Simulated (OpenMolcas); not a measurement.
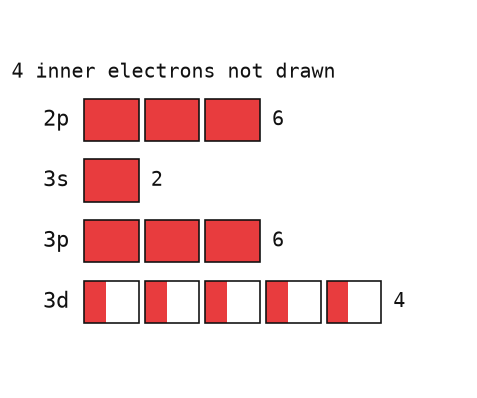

The outer shells of the leading configuration of the lowest level: a box for each of the 2l + 1 orbitals, shaded by the share of the shell that is filled, with the electron count at the right.

## Multiconfigurational calculation: Cr²⁺ (part 1 of 2)

Cr²⁺, among 6 point charges of −2 e at 1.78 Å, tetragonal octahedron (D4h), axial distortion 1.18, whose field is part of the energies. Computed at this level: state-averaged CASSCF, active space 4 electrons in the shell 3d, basis ANO-RCC-VDZP, DKH2 scalar Hamiltonian, spin-orbit coupling by RASSI with atomic mean-field integrals (OpenMolcas).

Input:
```
&GATEWAY
Coord
1

Cr 0.0 0.0 0.0
Basis=ANO-RCC-VDZP
Group=XYZ
NoMove
AngMom=0.0 0.0 0.0
AMFI
XField
3 Angstrom 0
1.780000 0.000000 0.000000 -2.000000
0.000000 1.780000 0.000000 -2.000000
0.000000 0.000000 2.100400 -2.000000
&SEWARD
&RASSCF
FileOrb=start.orb
Symmetry=1
Spin=5
nActEl=4 0 0
Inactive=3 6
Ras2=5 0
CIRoot=5 5 1
SDav=5
CIMx=300
Iter=120 100
PrWF=0.3
OrbListing=Nothing
MaxOrb=0
SupSym
1
10 4 5 6 7 8 11 12 13 14 15
0
>>> COPY $Project.JobIph JOB001
&RASSCF
FileOrb=start.orb
Symmetry=1
Spin=3
nActEl=4 0 0
Inactive=3 6
Ras2=5 0
CIRoot=45 45 1
SDav=45
CIMx=300
Iter=120 100
PrWF=0.3
OrbListing=Nothing
MaxOrb=0
SupSym
1
10 4 5 6 7 8 11 12 13 14 15
0
>>> COPY $Project.JobIph JOB002
&RASSCF
FileOrb=start.orb
Symmetry=1
Spin=1
nActEl=4 0 0
Inactive=3 6
Ras2=5 0
CIRoot=50 50 1
SDav=50
CIMx=300
Iter=120 100
PrWF=0.3
OrbListing=Nothing
MaxOrb=0
SupSym
1
10 4 5 6 7 8 11 12 13 14 15
0
>>> COPY $Project.JobIph JOB003
&RASSI
NrOfJobIphs=3 5 45 50
1 2 3 4 5
1 2 3 4 5 6 7 8 9 10 11 12 13 14 15 16 17 18 19 20 21 22 23 24 25 26 27
28 29 30 31 32 33 34 35 36 37 38 39 40 41 42 43 44 45
1 2 3 4 5 6 7 8 9 10 11 12 13 14 15 16 17 18 19 20 21 22 23 24 25 26 27
28 29 30 31 32 33 34 35 36 37 38 39 40 41 42 43 44 45 46 47 48 49 50
IphNames
JOB001
JOB002
JOB003
EJob
SpinOrbit
DIPRint=1.0
SOCoupling=1000.0
Subsets=2
Property=9
'ANGMOM' 1 'ANGMOM' 2 'ANGMOM' 3 'MLTPL  1' 1 'MLTPL  1' 2 'MLTPL  1' 3
'AMFI' 1 'AMFI' 2 'AMFI' 3
SOProperty=3
'ANGMOM' 1 'ANGMOM' 2 'ANGMOM' 3
```

The file start.orb holds starting orbitals from an earlier step. A driver script formed the levels outside the program, from RASSI's spin-orbit matrix and the active-space energies, averaged over the components of each term or state.

Hardware: 1 CPU thread, shared host.

Log (extracts):
```
--- SEWARD ---
Basis set label: CR.ANO-RCC...5S4P2D1F.

      Electronic valence basis set:
      ------------------
      Associated Effective Charge  24.000000 au
      Associated Actual Charge     24.000000 au
      Nuclear Model: Point charge

      Shell  nPrim  nBasis  Cartesian Spherical Contaminant
         s      21       5        X
         p      15       4        X
         d      10       2                 X
         f       6       1                 X
                  Relativistic Douglas-Kroll-Hess integrals:
                    - DKH order of Hamiltonian: 2
                    - DKH order of Properties : 0
                  Atomic mean-field integrals
--- RASSCF ---
Wave function specifications:
      -----------------------------

      Number of closed shell electrons          18
      Number of electrons in active shells       4
      Max number of holes in RAS1 space          0
      Max nr of electrons in RAS3 space          0
      Number of inactive orbitals                9
      Number of active orbitals                  5
      Number of secondary orbitals              20
      Spin quantum number                      2.0
      State symmetry                             1
Orbital specifications:
      -----------------------

      Symmetry species                           1   2
                                                ag  au
      Frozen orbitals                            0   0
      Inactive orbitals                          3   6
      Active orbitals                            5   0
      RAS1 orbitals                              0   0
      RAS2 orbitals                              5   0
      RAS3 orbitals                              0   0
      Secondary orbitals                         7  13
      Deleted orbitals                           0   0
      Number of basis functions                 15  19
      Number of CSFs                             5
      Number of root(s) required                 5
      Iter CI   SX   CI       RASSCF       Energy    max ROT     max BLB   max BLB  Level Ln srch  Step   QN
          iter iter root      energy       change     param      element    value   shift minimum  type update
 Nr of preliminary CI iterations:   1
      Total energies have been shifted. Add                -1000.00 au
        1   1    7    0   -55.59809630    0.00E+00  -1.77E-01*   8  15 1  1.85E-01*  0.00   0.00    SX    NO
        2   1    8    0   -55.63756184   -3.95E-02*  1.02E-01*   6  12 2  1.73E-01*  0.00   0.00    SX    NO
        3   1    7    0   -55.64413367   -6.57E-03* -7.57E-02    4  10 2 -1.28E-01*  0.00   0.00    SX    NO
        4   1    7    0   -55.65121535   -7.08E-03*  6.27E-02    6  12 2  1.07E-01*  0.00   0.00    SX    NO
        5   1    7    0   -55.65369778   -2.48E-03* -2.59E-02    5  11 2 -8.79E-02*  0.00   0.53    LS   YES
        6   1    6    0   -55.66184978   -8.15E-03* -4.23E-03    5  11 2 -7.05E-03*  0.00   1.13    QN   YES
        7   1    5    0   -55.66196094   -1.11E-04*  6.66E-05    6  12 2  8.04E-04*  0.00   0.97    QN   YES
        8   1    4    0   -55.66196128   -3.35E-07* -3.03E-05    3  10 1  1.03E-04*  0.00   1.14    QN   YES
        9   1    3    0   -55.66196129   -8.70E-09  -3.09E-06    4  11 1  2.75E-06   0.00   1.04    QN   YES
      Convergence after  9 iterations
       10   1    3    0   -55.66196129   -2.93E-11  -3.09E-06    4  10 2 -4.36E-07   0.00   1.04    QN   YES
      Natural orbitals and occupation numbers for root  1
      sym 1:   1.000000   1.000000   1.000000   1.000000   0.000000
      Natural orbitals and occupation numbers for root  2
      sym 1:   1.000000   1.000000   0.000000   1.000000   1.000000
      Natural orbitals and occupation numbers for root  3
      sym 1:   0.000000   1.000000   1.000000   1.000000   1.000000
::    RASSCF root number  1 Total energy:  -1055.71076201
::    RASSCF root number  2 Total energy:  -1055.66795043
::    RASSCF root number  3 Total energy:  -1055.65986034
::    RASSCF root number  4 Total energy:  -1055.63561682
::    RASSCF root number  5 Total energy:  -1055.63561682
--- RASSCF ---
Wave function specifications:
      -----------------------------

      Number of closed shell electrons          18
      Number of electrons in active shells       4
      Max number of holes in RAS1 space          0
      Max nr of electrons in RAS3 space          0
      Number of inactive orbitals                9
      Number of active orbitals                  5
      Number of secondary orbitals              20
      Spin quantum number                      1.0
      State symmetry                             1
Orbital specifications:
      -----------------------

      Symmetry species                           1   2
                                                ag  au
      Frozen orbitals                            0   0
      Inactive orbitals                          3   6
      Active orbitals                            5   0
      RAS1 orbitals                              0   0
      RAS2 orbitals                              5   0
      RAS3 orbitals                              0   0
      Secondary orbitals                         7  13
      Deleted orbitals                           0   0
      Number of basis functions                 15  19
      Number of CSFs                            45
      Number of root(s) required                45
      Iter CI   SX   CI       RASSCF       Energy    max ROT     max BLB   max BLB  Level Ln srch  Step   QN
          iter iter root      energy       change     param      element    value   shift minimum  type update
 Nr of preliminary CI iterations:   1
      Total energies have been shifted. Add                -1000.00 au
        1   1    4    0   -55.52822610    0.00E+00   2.19E-02    8  15 1 -2.04E-02*  0.00   0.00    SX    NO
        2   1    7    0   -55.52902660   -8.00E-04*  1.39E-02    6  10 2 -2.69E-02*  0.00   0.00    SX    NO
        3   1    7    0   -55.52918204   -1.55E-04*  1.31E-02    6  10 2  1.93E-02*  0.00   0.00    SX    NO
        4   1    6    0   -55.52927484   -9.28E-05*  1.13E-02    6  10 2 -1.76E-02*  0.00   0.00    SX    NO
        5   1    6    0   -55.52935444   -7.96E-05* -5.13E-03    6  10 2  1.53E-02*  0.00   0.53    LS   YES
        6   1    5    0   -55.52959862   -2.44E-04* -1.12E-04    6  10 2  3.30E-04*  0.00   1.02    QN   YES
        7   1    3    0   -55.52959874   -1.14E-07* -2.07E-06    3  10 1 -5.56E-06   0.00   1.01    QN   YES
        8   1    3    0   -55.52959874   -4.25E-11  -2.95E-07    3  10 1 -1.34E-06   0.00   1.18    QN   YES
      Convergence after  8 iterations
        9   1    3    0   -55.52959874   -2.27E-13  -2.95E-07    4  12 2 -5.34E-08   0.00   1.18    QN   YES
      Natural orbitals and occupation numbers for root  1
      sym 1:   1.007104   1.930680   0.989470   0.044476   0.028269
      Natural orbitals and occupation numbers for root  2
      sym 1:   1.007104   0.044476   1.930680   0.989470   0.028269
      Natural orbitals and occupation numbers for root  3
      sym 1:   1.620444   0.372891   0.999755   0.999755   0.007156
::    RASSCF root number  1 Total energy:  -1055.64491322
::    RASSCF root number  2 Total energy:  -1055.64491322
::    RASSCF root number  3 Total energy:  -1055.62796420
::    RASSCF root number  4 Total energy:  -1055.61822863
::    RASSCF root number  5 Total energy:  -1055.61152901
::    RASSCF root number  6 Total energy:  -1055.60864814
::    RASSCF root number  7 Total energy:  -1055.60486253
::    RASSCF root number  8 Total energy:  -1055.60486253
::    RASSCF root number  9 Total energy:  -1055.59658589
::    RASSCF root number 10 Total energy:  -1055.59658589
::    RASSCF root number 11 Total energy:  -1055.59467144
::    RASSCF root number 12 Total energy:  -1055.59250723
::    RASSCF root number 13 Total energy:  -1055.57391800
::    RASSCF root number 14 Total energy:  -1055.57159941
::    RASSCF root number 15 Total energy:  -1055.56791351
::    RASSCF root number 16 Total energy:  -1055.56779218
::    RASSCF root number 17 Total energy:  -1055.56779218
::    RASSCF root number 18 Total energy:  -1055.56572230
::    RASSCF root number 19 Total energy:  -1055.56025100
::    RASSCF root number 20 Total energy:  -1055.56025100
::    RASSCF root number 21 Total energy:  -1055.55663088
::    RASSCF root number 22 Total energy:  -1055.54211836
::    RASSCF root number 23 Total energy:  -1055.54211836
::    RASSCF root number 24 Total energy:  -1055.53412197
::    RASSCF root number 25 Total energy:  -1055.53404935
::    RASSCF root number 26 Total energy:  -1055.52980942
::    RASSCF root number 27 Total energy:  -1055.52726421
::    RASSCF root number 28 Total energy:  -1055.52726421
::    RASSCF root number 29 Total energy:  -1055.51732771
::    RASSCF root number 30 Total energy:  -1055.51610124
--- RASSCF ---
Wave function specifications:
      -----------------------------

      Number of closed shell electrons          18
      Number of electrons in active shells       4
      Max number of holes in RAS1 space          0
      Max nr of electrons in RAS3 space          0
      Number of inactive orbitals                9
      Number of active orbitals                  5
      Number of secondary orbitals              20
      Spin quantum number                      0.0
      State symmetry                             1
Orbital specifications:
      -----------------------

      Symmetry species                           1   2
                                                ag  au
      Frozen orbitals                            0   0
      Inactive orbitals                          3   6
      Active orbitals                            5   0
      RAS1 orbitals                              0   0
      RAS2 orbitals                              5   0
      RAS3 orbitals                              0   0
      Secondary orbitals                         7  13
      Deleted orbitals                           0   0
      Number of basis functions                 15  19
      Number of CSFs                            50
      Number of root(s) required                50
      Iter CI   SX   CI       RASSCF       Energy    max ROT     max BLB   max BLB  Level Ln srch  Step   QN
          iter iter root      energy       change     param      element    value   shift minimum  type update
 Nr of preliminary CI iterations:   1
      Total energies have been shifted. Add                -1000.00 au
        1   1    4    0   -55.46409374    0.00E+00   9.65E-03    8  15 1 -7.77E-03*  0.00   0.00    SX    NO
        2   1    6    0   -55.46428538   -1.92E-04* -6.31E-03    4  12 2 -1.32E-02*  0.00   0.00    SX    NO
        3   1    6    0   -55.46431963   -3.43E-05*  6.05E-03    4  12 2  9.59E-03*  0.00   0.00    SX    NO
        4   1    6    0   -55.46434167   -2.20E-05* -5.27E-03    4  12 2 -8.84E-03*  0.00   0.00    SX    NO
        5   1    6    0   -55.46435994   -1.83E-05*  2.44E-03    4  12 2  7.77E-03*  0.00   0.53    LS   YES
        6   1    4    0   -55.46442417   -6.42E-05* -3.29E-05    5  11 2  7.07E-05   0.00   1.01    QN   YES
        7   1    3    0   -55.46442418   -8.71E-09  -1.36E-06    3  10 1 -5.51E-06   0.00   1.02    QN   YES
      Convergence after  7 iterations
        8   1    3    0   -55.46442418   -2.55E-11  -1.36E-06    3  10 1 -1.07E-06   0.00   1.02    QN   YES
      Natural orbitals and occupation numbers for root  1
      sym 1:   1.748636   0.101770   0.062366   0.338592   1.748636
      Natural orbitals and occupation numbers for root  2
      sym 1:   1.855477   0.094817   1.022335   0.055087   0.972284
      Natural orbitals and occupation numbers for root  3
      sym 1:   1.855477   0.055087   0.972284   0.094817   1.022335
::    RASSCF root number  1 Total energy:  -1055.60504544
::    RASSCF root number  2 Total energy:  -1055.60154477
::    RASSCF root number  3 Total energy:  -1055.60154477
::    RASSCF root number  4 Total energy:  -1055.58521868
::    RASSCF root number  5 Total energy:  -1055.58404469
::    RASSCF root number  6 Total energy:  -1055.57422294
::    RASSCF root number  7 Total energy:  -1055.56818140
::    RASSCF root number  8 Total energy:  -1055.56818140
::    RASSCF root number  9 Total energy:  -1055.55865687
::    RASSCF root number 10 Total energy:  -1055.55864567
::    RASSCF root number 11 Total energy:  -1055.55012154
::    RASSCF root number 12 Total energy:  -1055.55012154
::    RASSCF root number 13 Total energy:  -1055.54837995
::    RASSCF root number 14 Total energy:  -1055.53159483
::    RASSCF root number 15 Total energy:  -1055.52849199
::    RASSCF root number 16 Total energy:  -1055.52304961
::    RASSCF root number 17 Total energy:  -1055.52158840
::    RASSCF root number 18 Total energy:  -1055.51237362
::    RASSCF root number 19 Total energy:  -1055.51237362
::    RASSCF root number 20 Total energy:  -1055.49994135
::    RASSCF root number 21 Total energy:  -1055.49735329
::    RASSCF root number 22 Total energy:  -1055.49735329
::    RASSCF root number 23 Total energy:  -1055.49720572
::    RASSCF root number 24 Total energy:  -1055.48819068
::    RASSCF root number 25 Total energy:  -1055.48632234
::    RASSCF root number 26 Total energy:  -1055.48274938
::    RASSCF root number 27 Total energy:  -1055.48274938
::    RASSCF root number 28 Total energy:  -1055.47071897
::    RASSCF root number 29 Total energy:  -1055.46602968
::    RASSCF root number 30 Total energy:  -1055.46343001
```

(Continued in part 2.) Outcome of the run: converged.

The OpenMolcas run behind this took 21 s of wall time on one thread (processor not recorded).
